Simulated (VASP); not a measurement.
# Where the states of ZrO₂ lie

ZrO₂, cubic, space group Fm3̄m (No. 225); a = 5.095 Å. Calculated in VASP with the optB86b-vdW functional (10 × 10 × 10 k-points). The cell was relaxed with optB86b-vdW. Zero is the top of the valence band.

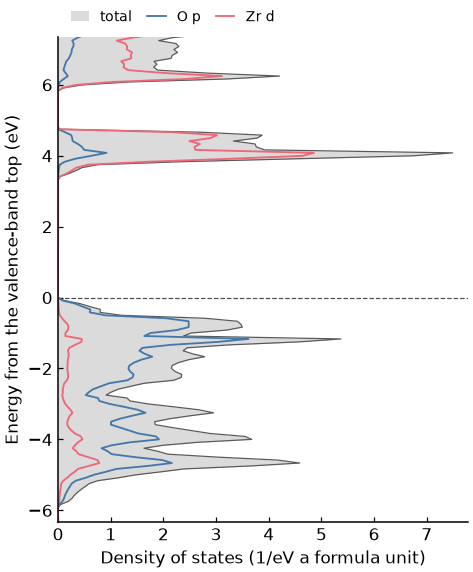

Between 0 and 3.34 eV the mesh has no states: that is the gap. From about −5.8 eV up to zero the filled states follow one another without a break and hold 12 electrons a formula unit; taken together they are mostly O p (about 60 %). The run's other 12 electrons a formula unit lie deeper. In the first eV above the gap the states are mostly Zr d (about 70 %). optB86b-vdW as a rule gives too small a gap, so the measured one is probably larger. Shares are parts of the total, and like the curves by orbital they count only what lies inside spheres round the atoms. Pure ZrO₂ takes this form only at high temperature.

Run time: 40 s on 2 MPI ranks of Intel Xeon 6975P-C (Granite Rapids), shared host (VASP, SCF and DOS, optB86b-vdW, ZrO2, 3 atoms, k-mesh 10×10×10, cutoff 520 eV).
